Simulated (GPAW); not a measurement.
# Mn3ZnC (Pm-3m): the Mn K absorption edge, part 2 of 2

What does one-electron theory with a core hole give for the Mn K edge of Mn3ZnC (Pm-3m)?

GPAW 26.7.0; X-ray absorption from dipole matrix elements to empty bands, plane-wave PAW LDA.

So far. Step 2 (The field without a hole): The mesh shows no gap, so the system is treated as a metal and the core electron is put at the Fermi level (neutral cell). Step 3 (Spectrum without a core hole, Mn atom 2): Main maxima below 30 eV (height): 1.0 eV (0.46), 5.1 eV (0.65), 9.7 eV (1.67), 15.4 eV (1.45), 20.2 eV (1.70) and 27.5 eV (1.16). A K edge sees empty p states. The weak features of the first eV are p character mixed into the empty d bands; the main 4p edge lies above them.

## 5. Spectrum with XCH, Mn atom 2

The holes are 6.7 Å apart. In GPAW the data set carries the hole's charge, so charge=0 means a charged cell and charge=-1 a neutral one. The excited electron is kept in the cell, where it fills the lowest empty states and screens the hole. After the field has converged, empty bands are computed with the density fixed and the dipole matrix elements are summed.

The input, xas.py:

```python
import numpy as np
from ase import Atoms
from ase.parallel import parprint, paropen
from gpaw import GPAW, PW, FermiDirac, Mixer, MixerDif, setup_paths
from gpaw.test import gen
setup_paths.insert(0, '.')
gen('Mn', name='fch1s', xcname='LDA', corehole=(1, 0, 1), write_xml=True)
from gpaw.mpi import world
world.barrier()

atoms = Atoms('Zn4Mn12C4',
    cell=[[3.875537, 3.875537, 3.875537],
     [-3.875537, 3.875537, -3.875537],
     [-3.875537, 3.875537, 3.875537]],
    scaled_positions=[[0, 0, 0],
     [0.5, 0.5, 0],
     [0, 0.5, 0.5],
     [0.5, 0, 0.5],
     [0.25, 0.75, 0],
     [0.75, 0.25, 0],
     [0.25, 0.25, 0.5],
     [0.75, 0.75, 0.5],
     [0.5, 0.25, 0.75],
     [0, 0.75, 0.75],
     [0.5, 0.75, 0.25],
     [0, 0.25, 0.25],
     [0.25, 0, 0.25],
     [0.75, 0.5, 0.25],
     [0.25, 0.5, 0.75],
     [0.75, 0, 0.75],
     [0.5, 0, 0],
     [0, 0.5, 0],
     [0.5, 0.5, 0.5],
     [0, 0, 0.5]],
    magmoms=[0.0, 0.0, 0.0, 0.0, 4.0, 4.0, 4.0, 4.0, 4.0, 4.0, 4.0, 4.0, 4.0, 4.0, 4.0, 4.0, 0.0, 0.0, 0.0, 0.0],
    pbc=True)
atoms.calc = calc = GPAW(legacy_gpaw=True, mode=PW(430), xc='LDA', setups={4: 'fch1s'},
    kpts={'size': (3, 3, 3), 'gamma': True}, occupations=FermiDirac(0.1),
    charge=-1, mixer=MixerDif(0.05, 8, 50), maxiter=150,
    convergence={'density': 0.0001}, txt='scf.txt')
energy = atoms.get_potential_energy() + calc.get_reference_energy()
ef = calc.get_fermi_level()
out = dict(energy=energy, fermi=ef, forces=atoms.get_forces().tolist(), magmoms=atoms.get_magnetic_moments().tolist())
parprint(f'all-electron energy {energy:.4f} eV, Fermi level {ef:.4f} eV')
ev = np.array([[calc.get_eigenvalues(k, s) for k in range(len(calc.get_ibz_k_points()))] for s in range(calc.get_number_of_spins())])
out['homo'], out['lumo'], out['counts'] = ev[ev < ef].max(), ev[ev > ef].min(), sorted(set((ev < ef).sum((0, 2)).tolist()))
out['filled'] = (ev[:, 0] < ef).sum(1).tolist()

from ase.units import Ha
from gpaw.xas import dipole_matrix_elements
nb = int(calc.get_number_of_electrons() / 2) + 201
top, nb = nb, nb + 8 + nb // 12
nscf = calc.fixed_density(kpts={'size': (4, 4, 4), 'gamma': True}, nbands=nb,
    convergence={'bands': top, 'eigenstates': 1e-5}, maxiter=60, txt='nscf.txt')
cell = atoms.cell.array
ops = [cell.T @ U.T @ np.linalg.inv(cell.T) for U in nscf.wfs.kd.symmetry.op_scc]
E = np.arange(-6, 34, 0.1)
fwhm = np.interp(E, [4, 25], [1.16, 3.5])
Y, X, zero, highest = 0, 0, 1e9, 1e9
for spin in range(nscf.get_number_of_spins()):
    wfs = nscf.wfs
    A = dipole_matrix_elements(wfs.setups[4])
    eps = np.zeros((wfs.kd.nibzkpts, nb))
    d = np.zeros((3, A.shape[1], wfs.kd.nibzkpts, nb), complex)
    for kpt in wfs.kpt_u:
        if kpt.s == spin and 4 in kpt.P_ani:
            eps[kpt.k] = kpt.eps_n * Ha
            d[:, :, kpt.k] = (kpt.weight * wfs.nspins / 2) ** 0.5 * np.inner(A, kpt.P_ani[4])
    world.sum(eps)
    world.sum(d)
    T = np.einsum('amkn,bmkn->abkn', d, d.conj()).real
    T = sum(np.einsum('ai,ijkn,bj->abkn', R, T, R) for R in ops) / len(ops)
    empty = eps > ef
    zero, highest = min(zero, eps[empty].min()), min(highest, eps[:, top - 1].min())
    lines = [(eps, T, empty)] if spin == 0 else lines + [(eps, T, empty)]
for eps, T, empty in lines:
    f = np.einsum('aakn->akn', T).reshape(3, -1)
    x = eps.ravel() - zero
    w = np.interp(x, E, fwhm) / 2.35482
    g = np.exp(-0.5 * ((E[:, None] - x) / w) ** 2) / (w * (2 * np.pi) ** 0.5)
    Y = Y + (f * empty.ravel()) @ g.T
    X = X + (f * ~empty.ravel()) @ g.T
out.update(E=E.round(2).tolist(), xas=Y.tolist(), xes=X.tolist(), zero=zero, valid=highest - zero, nk=len(eps), nb=nb)
for i in range(0, len(E), 10):
    parprint(f'{E[i]:7.2f}', *(f'{v:10.3e}' for v in Y[:, i]))
import json
with paropen('out.json', 'w') as f:
    json.dump(out, f)
```

Run with:

```
OMP_NUM_THREADS=1 mpirun -n 4 gpaw python xas.py
```

Numbers of over 12 decimals in the logs are rounded to 6 here.

What it wrote:

```text
Input parameters:
  charge: -1
  convergence: {density: 0.0001}
  kpts: {gamma: True,
         size: (3, 3, 3)}
  maxiter: 150
  mixer: {backend: pulay,
          beta: 0.05,
          method: difference,
          nmaxold: 8,
          weight: 50}
  mode: {ecut: 430.0,
         name: pw}
  occupations: {fixmagmom: False,
                name: fermi-dirac,
                width: 0.1}
  setups: {4: fch1s}

Initialize ...

[... PAW data sets ...]

Reference energy: -570133.904703  # eV

Spin-polarized calculation.
Initial magnetic moment: 48.000000

[... convergence settings ...]
Symmetries present (total): 4
  [... symmetry matrices ...]

27 k-points: 3 x 3 x 3 Monkhorst-Pack grid
8 k-points in the irreducible part of the Brillouin zone
       k-points in crystal coordinates                weights
   0:     0.00000000    0.00000000    0.00000000          1/27
   1:     0.00000000    0.00000000    0.33333333          2/27
   2:     0.33333333   -0.33333333    0.00000000          2/27
   3:     0.33333333   -0.33333333    0.33333333          4/27
   4:     0.33333333    0.00000000   -0.33333333          4/27
   5:     0.33333333    0.00000000    0.33333333          8/27
   6:     0.33333333    0.33333333    0.00000000          4/27
   7:     0.33333333    0.33333333    0.33333333          2/27

Wave functions: Plane wave expansion
  Cutoff energy: 430.000 eV
  Number of coefficients (min, max): 4685, 4729
  Pulay-stress correction: 0.000000 eV/Ang^3 (de/decut=0.000000)
  Using FFTW library
  Wavefunction extrapolation:
    Improved wavefunction reuse through dual PAW basis

Occupation numbers: Fermi-Dirac:
  width: 0.1000  # eV

Eigensolver
   Davidson(niter=2)

Densities:
  Coarse grid: 35*35*35 grid
  Fine grid: 70*70*70 grid
  Total Charge: 0.000000

Density mixing:
  Method: difference
  Backend: pulay
  Linear mixing parameter: 0.05
  old densities: 8
  Width of damping distribution: 1.1
  Damping of long wavelength oscillations: 50

[... Hamiltonian set-up ...]
Number of atoms: 20
Number of atomic orbitals: 208
Number of bands in calculation: 180
Number of valence electrons: 245
Bands to converge: occupied

... initialized

Initializing position-dependent things.

Density initialized from atomic densities
Creating initial wave functions:
  180 bands from LCAO basis set

                         Mn

                    Mn
                     Mn Zn
               Mn   C    Mn

                   Mn        Mn
           Mn     C Mn Mn  C
              Zn        Zn
                  Mn
                   MnZn
                  C

Atomic positions and initial magnetic moments

Positions:
   0 Zn     0.000000    0.000000    0.000000    ( 0.0000,  0.0000,  0.0000)
   1 Zn     0.000000    3.875537    0.000000    ( 0.0000,  0.0000,  0.0000)
   2 Zn    -3.875537    3.875537    0.000000    ( 0.0000,  0.0000,  0.0000)
   3 Zn     0.000000    3.875537    3.875537    ( 0.0000,  0.0000,  0.0000)
   4 Mn    -1.937769    3.875537   -1.937769    ( 0.0000,  0.0000,  4.0000)
   5 Mn     1.937769    3.875537    1.937769    ( 0.0000,  0.0000,  4.0000)
   6 Mn    -1.937769    3.875537    1.937769    ( 0.0000,  0.0000,  4.0000)
[...]
17 C     -1.937769    1.937769   -1.937769    ( 0.0000,  0.0000,  0.0000)
  18 C     -1.937769    5.813306    1.937769    ( 0.0000,  0.0000,  0.0000)
  19 C     -1.937769    1.937769    1.937769    ( 0.0000,  0.0000,  0.0000)

Unit cell:
           periodic     x           y           z      points  spacing
  1. axis:    yes    3.875537    3.875537    3.875537    35     0.1566
  2. axis:    yes   -3.875537    3.875537   -3.875537    35     0.1566
  3. axis:    yes   -3.875537    3.875537    3.875537    35     0.1566

  Lengths:   6.712627   6.712627   6.712627
  Angles:   70.528779  70.528779 109.471221

Effective grid spacing dv^(1/3) = 0.1758

[...]
1 Zn ( 0.000000,  0.000000, -0.056302)
   2 Zn ( 0.000000,  0.000000, -0.056301)
   3 Zn ( 0.000000,  0.000000, -0.056301)
   4 Mn ( 0.000000,  0.000000,  1.527292)
   5 Mn ( 0.000000,  0.000000,  2.079710)
   6 Mn ( 0.000000,  0.000000,  1.883765)
   7 Mn ( 0.000000,  0.000000,  1.883765)
   8 Mn ( 0.000000,  0.000000,  1.991883)
   9 Mn ( 0.000000,  0.000000,  1.991883)
  10 Mn ( 0.000000,  0.000000,  1.991892)
  11 Mn ( 0.000000,  0.000000,  1.991892)
  12 Mn ( 0.000000,  0.000000,  1.991883)
  13 Mn ( 0.000000,  0.000000,  1.991883)
  14 Mn ( 0.000000,  0.000000,  1.991892)
  15 Mn ( 0.000000,  0.000000,  1.991892)
  16 C  ( 0.000000,  0.000000, -0.079352)
  17 C  ( 0.000000,  0.000000, -0.079352)
  18 C  ( 0.000000,  0.000000, -0.080519)
  19 C  ( 0.000000,  0.000000, -0.080519)

Energy contributions relative to reference atoms: (reference = -570133.904703)

Kinetic:        +26.446932
Potential:      -25.880173
External:        +0.000000
XC:            -219.101977
Entropy (-ST):   -0.672380
Local:           +1.742418
SIC:             +0.000000
--------------------------
Free energy:   -217.465179
Extrapolated:  -217.128990

Spin contamination: 2.078392 electrons
Showing only first 2 kpts
                      Up                     Down
 Kpt  Band  Eigenvalues  Occupancy  Eigenvalues  Occupancy
  0   120      7.14578    0.99993      8.89929    0.00033
  0   121      7.25291    0.99979      8.90599    0.00031
  0   122      7.27355    0.99974      8.91104    0.00029
  0   123      7.27355    0.99974      8.97754    0.00015

  1   120      7.14073    0.99993      8.78270    0.00106
  1   121      7.20358    0.99987      8.87342    0.00043
  1   122      7.23918    0.99981      9.02825    0.00009
  1   123      7.27479    0.99973      9.08714    0.00005

Fermi level: 8.09739

No gap
No difference between direct/indirect transitions

Forces in eV/Ang:
  0 Zn    0.02781    0.00000    0.02781
  1 Zn   -0.02765    0.00000   -0.02765
  2 Zn    0.02766    0.00000   -0.02782
  3 Zn   -0.02782    0.00000    0.02766
  4 Mn   -0.00007    0.00000   -0.00007
  5 Mn   -0.00009    0.00000   -0.00009
  6 Mn    0.00008    0.00000    0.00010
[...]
17 C    -0.00008    0.29494   -0.00008
 18 C     0.00008    0.00000    0.00008
 19 C     0.00008    0.00000    0.00008
Scalar-relativistic atomic LDA calculation for Mn (Manganese, Z=25)
Core hole in 1s state (1s occupation: 1.0)
600 radial gridpoints.
|------------------------------------------------|
|------------------------------------------------|
[... the atom generator's iteration count ...]

Energy contributions:
-------------------------
Kinetic:     +922.704224
XC:           -42.900924
Potential:  -1794.747360
-------------------------
Total:       -914.944061

state      eigenvalue         ekin         rmax
-----------------------------------------------
1s^1.0 :  -246.461378   313.066191        0.040
2s^2.0 :   -29.879301    59.015817        0.227
2p^6.0 :   -26.182959    58.698463        0.181
3s^2.0 :    -3.886191    13.056344        0.709
3p^6.0 :    -2.747976    11.710254        0.711
3d^5.0 :    -0.817995     7.936047        0.690
4s^2.0 :    -0.517955     1.680586        2.209
4p^0.0 :    -0.321151     1.146628        2.641
-----------------------------------------------
(units: Bohr and Hartree)

Generating PAW setup
Kinetic energy of the core from tauc = 788.605039
Cutoffs:
rc(s)=2.410
rc(p)=2.420
rc(d)=2.150
rc(vbar)=2.350
rc(comp)=2.290
rc(nct)=2.420

Kinetic energy of the core states: 783.288602
Charge: 1.0
Core electrons: 9.0
Valence electrons: 15.0
Pseudo-core charge: 0.000000
Shape function alpha=1.907
Pseudo-electron charge 3.904841
state    eigenvalue         norm
--------------------------------
3s(2) :    -3.886191     0.080538
4s(2) :    -0.517955     1.109926
3p(6) :    -2.747976     0.061417
4p(0) :    -0.321151     1.012683
3d(5) :    -0.817995     0.231082
*d    :     0.182005
--------------------------------

Diagonalizing with gridspacing h=0.050

state   all-electron     PAW
-------------------------------
3s:      -3.886191    -3.886504
3p:      -2.747976    -2.748756
3d:      -0.817995    -0.819363
*f:                   -0.022208
-------------------------------
all-electron energy -570351.0337 eV, Fermi level 8.0974 eV
  -6.00  4.500e-41  7.439e-42  4.500e-41
  -5.00  3.680e-31  7.646e-32  3.680e-31
  -4.00  5.123e-23  1.338e-23  5.123e-23
  -3.00  1.233e-16  4.095e-17  1.233e-16
  -2.00  5.260e-12  2.293e-12  5.260e-12
  -1.00  4.226e-09  2.615e-09  4.226e-09
  -0.00  8.922e-08  9.122e-08  8.922e-08
[...]
31.00  4.313e-07  5.580e-07  4.313e-07
  32.00  4.211e-07  5.317e-07  4.211e-07
  33.00  4.356e-07  5.077e-07  4.356e-07
[key lines of the parts left out:]
Converged after 67 iterations.
Dipole moment: (0.109389, -0.000000, 0.109389) |e|*Ang
```

The job ended after 22 min (4 MPI ranks of Intel Xeon Platinum 8559C (Emerald Rapids), shared host; peak memory 1.4 GiB; 87 min of CPU time).

The Mn K spectrum, Mn atom 2, excited-electron core hole (neutral cell) (energy from the lowest empty level; intensity scaled to a mean of 1 over the first 20 eV):

| E (eV) | intensity |
| --- | --- |
| -2.0 | 0.00 |
| -0.5 | 0.06 |
| 1.0 | 0.43 |
| 2.5 | 0.37 |
| 4.0 | 0.47 |
| 5.5 | 0.62 |
| 7.0 | 0.42 |
| 8.5 | 1.19 |
| 10.0 | 1.60 |
| 11.5 | 1.04 |
| 13.0 | 1.20 |
| 14.5 | 1.29 |
| 16.0 | 1.40 |
| 17.5 | 1.51 |
| 19.0 | 1.54 |
| 20.5 | 1.60 |
| 22.0 | 1.42 |
| 23.5 | 1.24 |
| 25.0 | 1.11 |
| 26.5 | 1.04 |
| 28.0 | 1.08 |
| 29.5 | 1.08 |
| 31.0 | 0.98 |

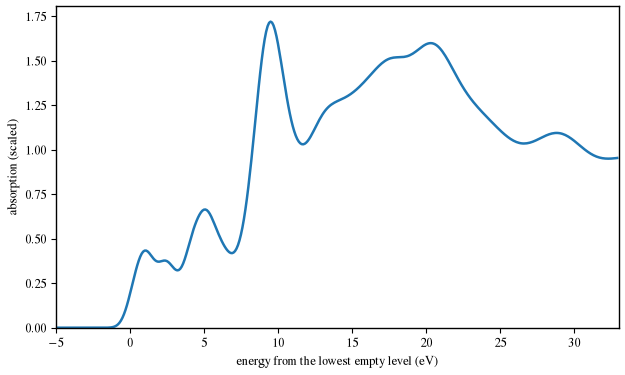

The Mn K edge, Mn atom 2, excited-electron core hole (neutral cell): main maxima at 9.5, 20.3 and 28.8 eV.

Main maxima below 30 eV (height): 1.1 eV (0.43), 5.1 eV (0.66), 9.5 eV (1.72), 20.3 eV (1.60) and 28.8 eV (1.09). A K edge sees empty p states. The first eV above the zero hold little dipole weight, as the lowest empty bands are of d character; the main edge, of 4p character, rises through 0.6 near 8 eV above the zero.

The total-energy difference is 6518.28 eV.

## 6. With and without the hole

Both curves are counted from their own zero, so only the shift of weight within the empty states shows.

| E (eV) | no hole | XCH |
| --- | --- | --- |
| -2.0 | 0.00 | 0.00 |
| -1.0 | 0.01 | 0.01 |
| 0.0 | 0.22 | 0.19 |
| 1.0 | 0.46 | 0.43 |
| 2.0 | 0.37 | 0.37 |
| 3.0 | 0.39 | 0.33 |
| 4.0 | 0.44 | 0.47 |
| 5.0 | 0.64 | 0.66 |
| 6.0 | 0.56 | 0.52 |
| 7.0 | 0.45 | 0.42 |
| 8.0 | 0.75 | 0.79 |
| 9.0 | 1.42 | 1.57 |
| 10.0 | 1.63 | 1.60 |
| 11.0 | 1.23 | 1.13 |
| 12.0 | 1.05 | 1.05 |
| 13.0 | 1.11 | 1.20 |
| 14.0 | 1.27 | 1.27 |
| 15.0 | 1.43 | 1.32 |
| 16.0 | 1.42 | 1.40 |
| 17.0 | 1.35 | 1.49 |
| 18.0 | 1.44 | 1.52 |
| 19.0 | 1.59 | 1.54 |
| 20.0 | 1.69 | 1.59 |
| 21.0 | 1.63 | 1.56 |
| 22.0 | 1.47 | 1.42 |
| 23.0 | 1.33 | 1.29 |
| 24.0 | 1.23 | 1.19 |
| 25.0 | 1.15 | 1.11 |
| 26.0 | 1.13 | 1.05 |
| 27.0 | 1.15 | 1.04 |
| 28.0 | 1.15 | 1.08 |
| 29.0 | 1.10 | 1.09 |
| 30.0 | 1.04 | 1.05 |
| 31.0 | 1.03 | 0.98 |
| 32.0 | 1.05 | 0.95 |

With each curve scaled to its own mean, the area from −2 to 6 eV with the hole is 2.7 against 2.8, and the centre of weight from −1 to 20 eV moves by +0.1 eV (first and strongest maxima below 20 eV: 1.0 eV (0.46), 5.1 eV (0.65), 9.7 eV (1.67) and 15.4 eV (1.45) without the hole, 1.1 eV (0.43), 5.1 eV (0.66) and 9.5 eV (1.72) with it), a small effect on these measures.

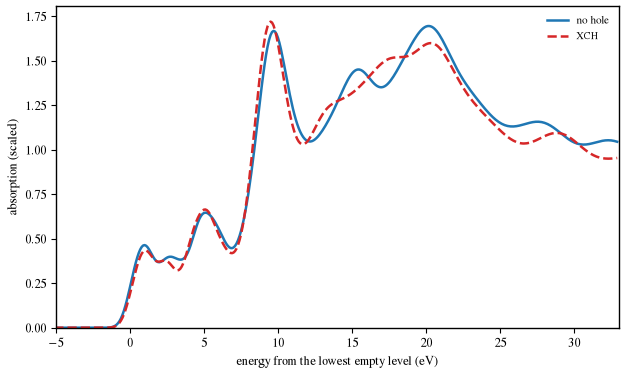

The Mn K edge with and without the core hole, each from its own zero; the highest intensity below 24 eV lies at 9.5 eV with the hole.

## 7. Results

```yaml
absorber_and_edge: Mn K, atom 2 of the ground-state input (counted from 1)
surroundings: 2 C at 1.94 Å (linear, site symmetry 4/mmm)
highest_intensity_below_24_ev: 9.5 eV above the zero, height 1.72
photon_energy_of_the_zero_spin_polarised_hole_raw: 6518.3 eV (LDA puts this hole about 15 eV below PBE, itself good to a few eV)
```

The Mn K edge of atom 2, with 2 C at 1.94 Å (linear, site symmetry 4/mmm), has its highest intensity of the first 24 eV at 9.5 eV above the zero, near 6528 eV in photon energy (LDA puts this hole about 15 eV below PBE, itself good to a few eV), 1.7 times the mean level of the first 20 eV (Gaussian full width 1.16 eV up to 4 eV, rising linearly to 3.5 eV at 25 eV). With each curve scaled to its own mean, the area from −2 to 6 eV with the hole is 2.7 against 2.8, and the centre of weight from −1 to 20 eV moves by +0.1 eV (first and strongest maxima below 20 eV: 1.0 eV (0.46), 5.1 eV (0.65), 9.7 eV (1.67) and 15.4 eV (1.45) without the hole, 1.1 eV (0.43), 5.1 eV (0.66) and 9.5 eV (1.72) with it), a small effect on these measures. The strongest dipole feature below the main edge lies at 5.1 eV (height 0.66); the site has an inversion centre, so it comes from p states mixed with the neighbours' empty states, not from local p–d mixing. The hole lies in one spin channel, while the script sums the empty states of both and takes the lower zero; where the two channels are split, this blurs and shifts the curve. Quadrupole 1s→3d transitions, which feed the pre-edge, are not in the dipole spectrum. The spins start ferromagnetically in a simple order, which needn't be the measured one; gap and edge can depend on it. The mesh is coarse (0.29 Å⁻¹ between points), so small maxima may be mesh ripples. Lifetime broadening is put in by hand, and intensities beyond about 20 eV depend on it and on the partial waves. The structure is a computed Materials Project entry and may be a hypothetical form.

[Banner, clock and machine lines of the logs are left out without a mark of their own.]

[Logs are printed without paths, hosts, clocks, repeated set-up lines and the standing remarks that a program may print on its own settings, such as how far it seeks lower states.]

[Hosts, paths, dates, database ids (printed as entryN), source tags and the programs' standing remarks are cut or masked in the printed files.]

[Lists of maxima count a maximum above −3 eV only where it reaches 4 % of the highest in the window and stands out from its surroundings by 2 % of it (1.5 % where it reaches 55 %); shoulders and weaker maxima are passed over, and of the rest the first, up to two pre-edge ones and the few strongest are named.]
